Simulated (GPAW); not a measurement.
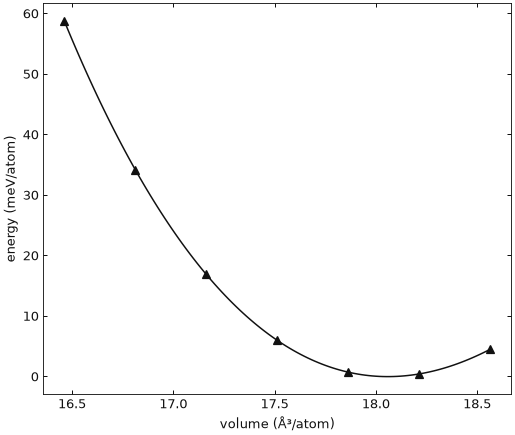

The plot gives the computed energy against volume for InPd, space group Pm-3m (No. 221).

Structure:
```
In Pd
1.0
     3.27188    0.00000    0.00000
     0.00000    3.27188    0.00000
     0.00000    0.00000    3.27188
In Pd
1 1
Direct
  0.00000 0.00000 0.00000
  0.50000 0.50000 0.50000
```

Computed with GPAW 26.7.0: PAW DFT in plane waves, on a grid or in atomic orbitals, no spin polarisation; energies at scaled volumes of the given cell, shape and fractions fixed, counted from the fit's minimum, third-order Birch-Murnaghan fit. Level: PBE.

k mesh 7×7×7; occupations Fermi–Dirac; smearing width 0.05 eV; potentials PAW data sets made by gpaw setup for the functional; wave cutoff 600 eV; program settings basis pw.

From this curve and the settings, what does the calculation give for the pressure at the same points?

The pressure falls from 13.04 GPa at volume 16.46 Å³/atom to −2.88 GPa at 18.56 Å³/atom, and changes sign near 18.06 Å³/atom.

```
volume (Å³/atom)  pressure (GPa)
           16.46           13.04
           16.81            9.43
           17.16            6.30
           17.51            3.58
           17.86            1.18
           18.21           -0.96
           18.56           -2.88
```

The PBE equation of state behind this (2 atoms in its input) took 77 s (wall time) on one thread of Intel Xeon Platinum 8259CL (Skylake/Cascade Lake). The host was shared with other jobs, which can slow a run.
